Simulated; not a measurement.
# CH$_{5}$ClO$_{2}$Si: molecular dynamics (part 1 of 2)

System: CH$_{5}$ClO$_{2}$Si.
Method: RKS PBE/def2-SVP.

The geometry comes from this level: PBE0-D4/def2-TZVP. Figures and captions count atoms from 1; the log counts them from 0 in places.

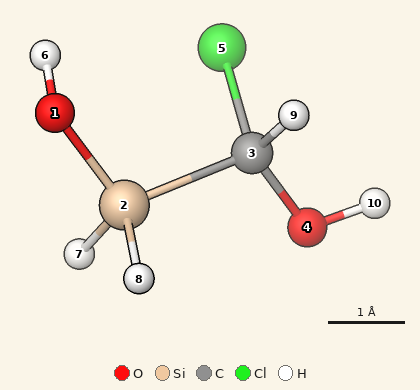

Fig. 1: The input geometry (ball-and-stick view, seen at a tilt; atoms are numbered from 1 in the order of the input). Bond lengths as drawn: C–Cl 1.84 Å, C–H 1.09 Å, C–O 1.37 Å, C–Si 1.90 Å, H–O 0.96 Å, H–Si 1.48 Å and O–Si 1.64 Å.

The input:
```yaml
crystal:
  periodic: [false, false, false]
  atoms:
    - {symbol: O, position_ang: [-2.026871, -0.655113, 0.267042]}
    - {symbol: Si, position_ang: [-0.442542, -0.987579, 0.003613]}
    - {symbol: C, position_ang: [0.581247, 0.603518, 0.192675]}
    - {symbol: O, position_ang: [1.891461, 0.365840, -0.146530]}
    - {symbol: Cl, position_ang: [-0.208286, 1.819937, -0.940555]}
    - {symbol: H, position_ang: [-2.404712, 0.043272, -0.272711]}
    - {symbol: H, position_ang: [-0.162260, -1.500204, -1.359816]}
    - {symbol: H, position_ang: [-0.044214, -1.963071, 1.044425]}
    - {symbol: H, position_ang: [0.470820, 1.079875, 1.170862]}
    - {symbol: H, position_ang: [2.428458, 1.142326, 0.043996]}
basis:
  gaussian: {orbitals: def2-SVP}
hamiltonian: {xc: {name: PBE}}
md: {timestep: 1 fs, n_steps: 50, ensemble: nvt_nose_hoover, temperature: 300, initial_velocities: maxwell_boltzmann, seed: 124}
```

Run on 4 threads of Arm Neoverse V1, 23 GiB of memory available, shared host.

Launched with:
```bash
dft run in.yaml --threads 4 --pin off --events-out ev --progress --plain --max-ram 10444MiB
```

What the program printed:
```
Functional definition: PBE
  name "PBE"
  cite "Perdew, Burke & Ernzerhof, Phys. Rev. Lett. 77, 3865 (1996) doi:10.1103/PhysRevLett.77.3865"
  parent pbe
  parameter kappa = 0.804
  parameter beta = 0.06672455060314922
  exchange = pbe_x(kappa = kappa, mu = beta*pi^2/3)
  correlation = pbe_c(beta = beta)
1125 factors; their error is unknown
mean field evaluation 1: about -25579.1137 eV, gradient 7.0e1 eV
mean field evaluation 2: about -25549.2252 eV, gradient 1.4e2 eV
mean field evaluation 4: about -25587.9393 eV, gradient 1.1e1 eV
mean field evaluation 8: about -25588.1982 eV, gradient 3.1e-1 eV
mean field evaluation 16: about -25588.1314 eV, gradient 7.2e-5 eV
mean field -25588.13135605 eV, -940.3464830765 hartree, gradient 7.2e-5 eV, S^2 0.000000; 0 other end points of the search recorded, 0 dependent functions left out
the calculation of the forces begins
reference -25588.13138904 eV, -940.3464842887 hartree; 29, 29 occupied and 74, 74 virtual orbitals, 1125 factors
md step     0: t =     0.00 fs  T =   300.0 K  F+E_penalty+E_count = -25588.13135605 eV  E_kin = 0.310224 eV  conserved = -25587.82113205 eV  (26 SCF iters)
these checks for a lower state are left out or cut short: starts, cluster_reference, orbital_swaps, neighbouring_geometries, increment
1125 factors; their error is unknown
mean field -25588.13242524 eV, -940.3465223683 hartree, gradient 2.0e-5 eV, S^2 0.000000; 0 other end points of the search recorded, 0 dependent functions left out
the calculation of the forces begins
reference -25588.13245824 eV, -940.3465235814 hartree; 29, 29 occupied and 74, 74 virtual orbitals, 1125 factors
md step     1: t =     1.00 fs  T =   301.3 K  F+E_penalty+E_count = -25588.13242524 eV  E_kin = 0.311517 eV  conserved = -25587.82090778 eV  (29 SCF iters)
[... from here on the SCF iterations and repeated set-up lines of each step are left out, up to the last step ...]
md step     2: t =     2.00 fs  T =   289.7 K  F+E_penalty+E_count = -25588.12135096 eV  E_kin = 0.299546 eV  conserved = -25587.82180540 eV  (30 SCF iters)
md step     3: t =     3.00 fs  T =   256.6 K  F+E_penalty+E_count = -25588.08706213 eV  E_kin = 0.265336 eV  conserved = -25587.82172820 eV  (29 SCF iters)
md step     4: t =     4.00 fs  T =   205.2 K  F+E_penalty+E_count = -25588.03203935 eV  E_kin = 0.212183 eV  conserved = -25587.81986751 eV  (29 SCF iters)
md step     5: t =     5.00 fs  T =   159.7 K  F+E_penalty+E_count = -25587.98349374 eV  E_kin = 0.165134 eV  conserved = -25587.81838975 eV  (29 SCF iters)
md step     6: t =     6.00 fs  T =   139.6 K  F+E_penalty+E_count = -25587.96321373 eV  E_kin = 0.144345 eV  conserved = -25587.81892830 eV  (29 SCF iters)
md step     7: t =     7.00 fs  T =   138.2 K  F+E_penalty+E_count = -25587.96341576 eV  E_kin = 0.142958 eV  conserved = -25587.82056093 eV  (29 SCF iters)
md step     8: t =     8.00 fs  T =   135.6 K  F+E_penalty+E_count = -25587.96086722 eV  E_kin = 0.140173 eV  conserved = -25587.82085432 eV  (29 SCF iters)
md step     9: t =     9.00 fs  T =   128.2 K  F+E_penalty+E_count = -25587.95185494 eV  E_kin = 0.132564 eV  conserved = -25587.81952172 eV  (29 SCF iters)
md step    10: t =    10.00 fs  T =   131.1 K  F+E_penalty+E_count = -25587.95466427 eV  E_kin = 0.135554 eV  conserved = -25587.81942627 eV  (29 SCF iters)
md step    11: t =    11.00 fs  T =   145.2 K  F+E_penalty+E_count = -25587.97075928 eV  E_kin = 0.150199 eV  conserved = -25587.82098295 eV  (29 SCF iters)
md step    12: t =    12.00 fs  T =   153.2 K  F+E_penalty+E_count = -25587.97922884 eV  E_kin = 0.158434 eV  conserved = -25587.82134773 eV  (29 SCF iters)
md step    13: t =    13.00 fs  T =   150.2 K  F+E_penalty+E_count = -25587.97477556 eV  E_kin = 0.155330 eV  conserved = -25587.82014771 eV  (29 SCF iters)
md step    14: t =    14.00 fs  T =   150.6 K  F+E_penalty+E_count = -25587.97436131 eV  E_kin = 0.155754 eV  conserved = -25587.81947284 eV  (29 SCF iters)
md step    15: t =    15.00 fs  T =   162.6 K  F+E_penalty+E_count = -25587.98747455 eV  E_kin = 0.168098 eV  conserved = -25587.82042801 eV  (29 SCF iters)
md step    16: t =    16.00 fs  T =   172.6 K  F+E_penalty+E_count = -25587.99909495 eV  E_kin = 0.178478 eV  conserved = -25587.82188442 eV  (30 SCF iters)
md step    17: t =    17.00 fs  T =   161.9 K  F+E_penalty+E_count = -25587.98739892 eV  E_kin = 0.167414 eV  conserved = -25587.82148229 eV  (26 SCF iters)
md step    18: t =    18.00 fs  T =   136.0 K  F+E_penalty+E_count = -25587.95816171 eV  E_kin = 0.140590 eV  conserved = -25587.81928850 eV  (30 SCF iters)
md step    19: t =    19.00 fs  T =   120.9 K  F+E_penalty+E_count = -25587.94186047 eV  E_kin = 0.124970 eV  conserved = -25587.81881115 eV  (30 SCF iters)
md step    20: t =    20.00 fs  T =   123.9 K  F+E_penalty+E_count = -25587.94613484 eV  E_kin = 0.128078 eV  conserved = -25587.82018786 eV  (32 SCF iters)
md step    21: t =    21.00 fs  T =   130.6 K  F+E_penalty+E_count = -25587.95286384 eV  E_kin = 0.135008 eV  conserved = -25587.82022150 eV  (31 SCF iters)
md step    22: t =    22.00 fs  T =   139.2 K  F+E_penalty+E_count = -25587.96045222 eV  E_kin = 0.143966 eV  conserved = -25587.81911588 eV  (32 SCF iters)
md step    23: t =    23.00 fs  T =   162.2 K  F+E_penalty+E_count = -25587.98380144 eV  E_kin = 0.167681 eV  conserved = -25587.81906316 eV  (32 SCF iters)
md step    24: t =    24.00 fs  T =   199.5 K  F+E_penalty+E_count = -25588.02344036 eV  E_kin = 0.206247 eV  conserved = -25587.82052896 eV  (31 SCF iters)
md step    25: t =    25.00 fs  T =   231.8 K  F+E_penalty+E_count = -25588.05774477 eV  E_kin = 0.239718 eV  conserved = -25587.82184830 eV  (30 SCF iters)
md step    26: t =    26.00 fs  T =   243.1 K  F+E_penalty+E_count = -25588.06801545 eV  E_kin = 0.251386 eV  conserved = -25587.82099701 eV  (30 SCF iters)
md step    27: t =    27.00 fs  T =   244.3 K  F+E_penalty+E_count = -25588.06677729 eV  E_kin = 0.252614 eV  conserved = -25587.81910335 eV  (30 SCF iters)
md step    28: t =    28.00 fs  T =   257.0 K  F+E_penalty+E_count = -25588.07994998 eV  E_kin = 0.265777 eV  conserved = -25587.81971266 eV  (29 SCF iters)
md step    29: t =    29.00 fs  T =   274.3 K  F+E_penalty+E_count = -25588.09942868 eV  E_kin = 0.283691 eV  conserved = -25587.82192169 eV  (31 SCF iters)
md step    30: t =    30.00 fs  T =   270.5 K  F+E_penalty+E_count = -25588.09495964 eV  E_kin = 0.279739 eV  conserved = -25587.82207267 eV  (30 SCF iters)
md step    31: t =    31.00 fs  T =   242.9 K  F+E_penalty+E_count = -25588.06397271 eV  E_kin = 0.251147 eV  conserved = -25587.82031486 eV  (28 SCF iters)
md step    32: t =    32.00 fs  T =   213.2 K  F+E_penalty+E_count = -25588.03164282 eV  E_kin = 0.220471 eV  conserved = -25587.81923735 eV  (29 SCF iters)
md step    33: t =    33.00 fs  T =   195.4 K  F+E_penalty+E_count = -25588.01356825 eV  E_kin = 0.202090 eV  conserved = -25587.82007376 eV  (30 SCF iters)
md step    34: t =    34.00 fs  T =   179.5 K  F+E_penalty+E_count = -25587.99769381 eV  E_kin = 0.185590 eV  conserved = -25587.82120061 eV  (30 SCF iters)
md step    35: t =    35.00 fs  T =   153.5 K  F+E_penalty+E_count = -25587.96918592 eV  E_kin = 0.158735 eV  conserved = -25587.82000782 eV  (27 SCF iters)
md step    36: t =    36.00 fs  T =   133.5 K  F+E_penalty+E_count = -25587.94603958 eV  E_kin = 0.138097 eV  conserved = -25587.81791157 eV  (30 SCF iters)
md step    37: t =    37.00 fs  T =   143.5 K  F+E_penalty+E_count = -25587.95686261 eV  E_kin = 0.148345 eV  conserved = -25587.81890172 eV  (31 SCF iters)
md step    38: t =    38.00 fs  T =   171.8 K  F+E_penalty+E_count = -25587.98807248 eV  E_kin = 0.177700 eV  conserved = -25587.82124725 eV  (30 SCF iters)
md step    39: t =    39.00 fs  T =   189.8 K  F+E_penalty+E_count = -25588.00612972 eV  E_kin = 0.196218 eV  conserved = -25587.82136723 eV  (30 SCF iters)
md step    40: t =    40.00 fs  T =   193.1 K  F+E_penalty+E_count = -25588.00765536 eV  E_kin = 0.199689 eV  conserved = -25587.82005403 eV  (29 SCF iters)
md step    41: t =    41.00 fs  T =   198.2 K  F+E_penalty+E_count = -25588.01160809 eV  E_kin = 0.204915 eV  conserved = -25587.81944287 eV  (30 SCF iters)
md step    42: t =    42.00 fs  T =   213.3 K  F+E_penalty+E_count = -25588.02726263 eV  E_kin = 0.220550 eV  conserved = -25587.82017594 eV  (30 SCF iters)
md step    43: t =    43.00 fs  T =   228.8 K  F+E_penalty+E_count = -25588.04346640 eV  E_kin = 0.236573 eV  conserved = -25587.82113842 eV  (29 SCF iters)
md step    44: t =    44.00 fs  T =   232.8 K  F+E_penalty+E_count = -25588.04625546 eV  E_kin = 0.240755 eV  conserved = -25587.82057606 eV  (29 SCF iters)
md step    45: t =    45.00 fs  T =   231.6 K  F+E_penalty+E_count = -25588.04310835 eV  E_kin = 0.239484 eV  conserved = -25587.81954997 eV  (28 SCF iters)
md step    46: t =    46.00 fs  T =   234.7 K  F+E_penalty+E_count = -25588.04661975 eV  E_kin = 0.242672 eV  conserved = -25587.82074063 eV  (29 SCF iters)
md step    47: t =    47.00 fs  T =   228.3 K  F+E_penalty+E_count = -25588.04039918 eV  E_kin = 0.236041 eV  conserved = -25587.82202525 eV  (29 SCF iters)
md step    48: t =    48.00 fs  T =   197.7 K  F+E_penalty+E_count = -25588.00675710 eV  E_kin = 0.204482 eV  conserved = -25587.82076133 eV  (29 SCF iters)
md step    49: t =    49.00 fs  T =   158.3 K  F+E_penalty+E_count = -25587.96323670 eV  E_kin = 0.163718 eV  conserved = -25587.81870433 eV  (29 SCF iters)
these checks for a lower state are left out or cut short: starts, cluster_reference, orbital_swaps, neighbouring_geometries, increment
1125 factors; their error is unknown
mean field -25587.93994908 eV, -940.3394490000 hartree, gradient 2.4e-5 eV, S^2 0.000000; 0 other end points of the search recorded, 0 dependent functions left out
the calculation of the forces begins
reference -25587.93998253 eV, -940.3394502293 hartree; 29, 29 occupied and 74, 74 virtual orbitals, 1125 factors
1125 factors; their error is unknown
mean field evaluation 416: about -25587.9399 eV, gradient 3.1e-3 eV
mean field -25587.93994908 eV, -940.3394490000 hartree, gradient 2.4e-5 eV, S^2 0.000000; 1 other end points of the search recorded, 0 dependent functions left out
the calculation of the forces begins
reference -25587.93998253 eV, -940.3394502293 hartree; 29, 29 occupied and 74, 74 virtual orbitals, 1125 factors
md step    50: t =    50.00 fs  T =   136.7 K  F+E_penalty+E_count = -25587.93994908 eV  E_kin = 0.141371 eV  conserved = -25587.81835923 eV  (27 SCF iters)
```

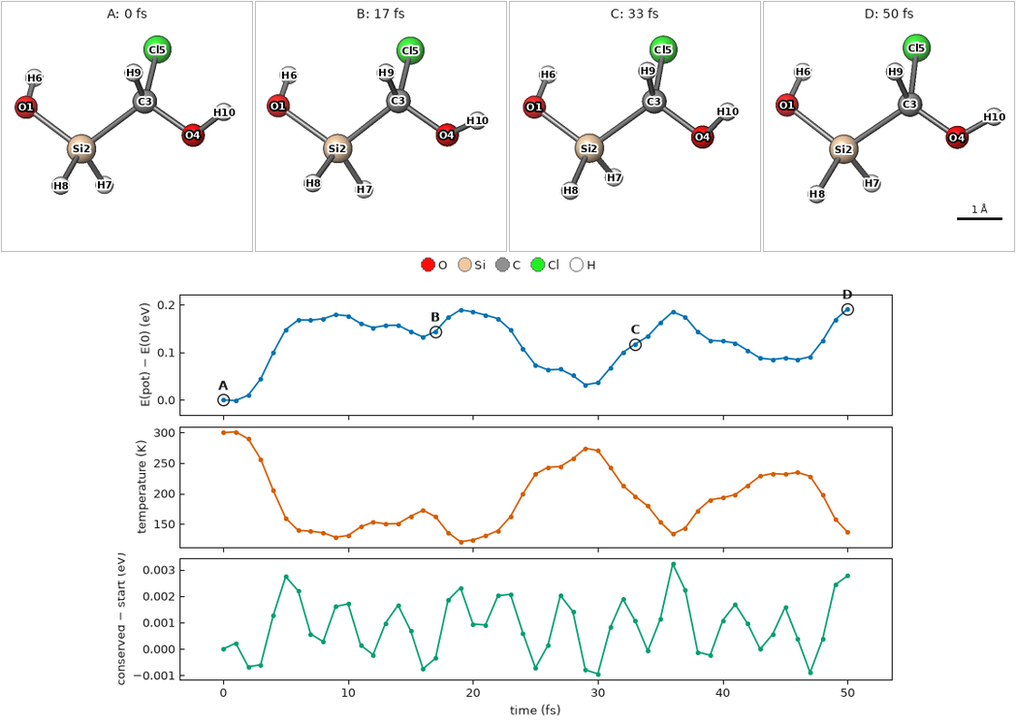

Fig. 2: Frames of the molecular dynamics (ball-and-stick, seen at a tilt) above the curves, on which the letters mark them. The trajectory kept here has 51 frames over 50 fs. The temperature starts at 300 K, ranges from 121 to 301 K and averages 208 K over the second half. The potential energy ends 0.191 eV above its first value. The conserved quantity stays within 0.0042 eV. After an unweighted best fit of the last frame on the first, the root-mean-square displacement is 0.13 Å, and H8 has moved furthest (0.23 Å).

```
Total energy: -25587.93998253 eV, -940.3394502293 hartree
Atom 0 at    -2.084540    -0.613728     0.244709 Å, force     0.840165     0.769249    -0.497867 eV/Å
Atom 1 at    -0.428275    -0.988825     0.007515 Å, force    -0.523283    -0.756629    -0.184085 eV/Å
Atom 2 at     0.701113     0.566681     0.212135 Å, force    -1.266016     0.672097     1.083199 eV/Å
Atom 3 at     1.989545     0.337252    -0.089710 Å, force     0.880676     0.243825    -0.596005 eV/Å
Atom 4 at    -0.286242     1.826851    -0.959784 Å, force     0.492292    -0.413055     0.142434 eV/Å
Atom 5 at    -2.301597     0.234556    -0.243053 Å, force     0.257258    -0.853759     0.485477 eV/Å
Atom 6 at    -0.075763    -1.415977    -1.396728 Å, force    -0.141402    -0.055565     0.041837 eV/Å
Atom 7 at    -0.135496    -2.198466     0.946354 Å, force    -0.104059     0.894470    -0.329853 eV/Å
Atom 8 at     0.458002     1.093848     1.184580 Å, force     0.561632    -0.064400    -0.447123 eV/Å
Atom 9 at     2.617318     1.115620    -0.076140 Å, force    -0.997264    -0.436232     0.301987 eV/Å
Dipole moment:     0.470575     0.297701     0.190908 e Å
```

Trajectory as extended XYZ (Å, eV, eV/Å), 20 of the 51 frames kept, from step=0 to step=50:
```
10
Properties=species:S:1:pos:R:3:forces:R:3 step=0 time_fs=0.0 energy=-25588.13136 temperature=300.0
O    -2.0269   -0.6551    0.2670   -0.8575  -0.3136   0.6210
Si   -0.4425   -0.9876    0.0036    0.6957  -0.1530  -0.1319
C     0.5812    0.6035    0.1927    0.3958  -0.2001  -0.1428
O     1.8915    0.3658   -0.1465   -0.0427  -0.7701  -0.2268
Cl   -0.2083    1.8199   -0.9406   -0.3795   0.4333  -0.3844
H    -2.4047    0.0433   -0.2727   -0.2371   0.5319  -0.4009
H    -0.1623   -1.5002   -1.3598    0.1110  -0.1463  -0.3301
H    -0.0442   -1.9631    1.0444    0.0885  -0.2222   0.2246
H     0.4708    1.0799    1.1709   -0.1266   0.2613   0.5936
H     2.4285    1.1423    0.0440    0.3524   0.5787   0.1777
10
Properties=species:S:1:pos:R:3:forces:R:3 step=3 time_fs=3.0 energy=-25588.08706 temperature=256.6
O    -2.0373   -0.6523    0.2729   -0.4324  -0.1352   0.1319
Si   -0.4326   -0.9753   -0.0068    0.1974  -1.0487   0.8052
C     0.5755    0.6093    0.2015    0.2993  -0.1635   0.3933
O     1.8878    0.3584   -0.1594    0.3227   0.9436   0.5818
Cl   -0.2067    1.8104   -0.9377   -0.4490   0.5711  -0.4497
H    -2.4237    0.0552   -0.2648   -0.0406   0.2157  -0.1683
H    -0.1017   -1.5545   -1.3465   -0.0106   0.0726  -0.1557
H    -0.0608   -1.9965    1.0907   -0.0975   0.4782  -0.4847
H     0.4858    1.1107    1.2030   -0.0746  -0.2642  -0.2474
H     2.3475    1.1838    0.1392    0.2853  -0.6697  -0.4064
10
Properties=species:S:1:pos:R:3:forces:R:3 step=5 time_fs=5.0 energy=-25587.98349 temperature=159.7
O    -2.0456   -0.6511    0.2776   -0.5264   0.6416  -0.6560
Si   -0.4256   -0.9687   -0.0126   -0.2141  -1.3592   0.9209
C     0.5729    0.6125    0.2087    0.2574  -0.1944   0.4350
O     1.8861    0.3555   -0.1665    0.3265   1.5185   1.0164
Cl   -0.2062    1.8048   -0.9364   -0.4829   0.6403  -0.4609
H    -2.4414    0.0787   -0.2715    0.4738  -0.6585   0.4741
H    -0.0611   -1.5886   -1.3464   -0.1236   0.2713   0.0836
H    -0.0755   -1.9999    1.1024   -0.0945   0.6076  -0.6105
H     0.4918    1.1222    1.2185   -0.0594  -0.4361  -0.5142
H     2.3095    1.1896    0.1877    0.4432  -1.0312  -0.6883
```

Run time: the run behind this (10 atoms in its input) took 51 s (wall time) on 4 threads of Arm Neoverse V1. The machine was shared with other jobs. The program was a development build.
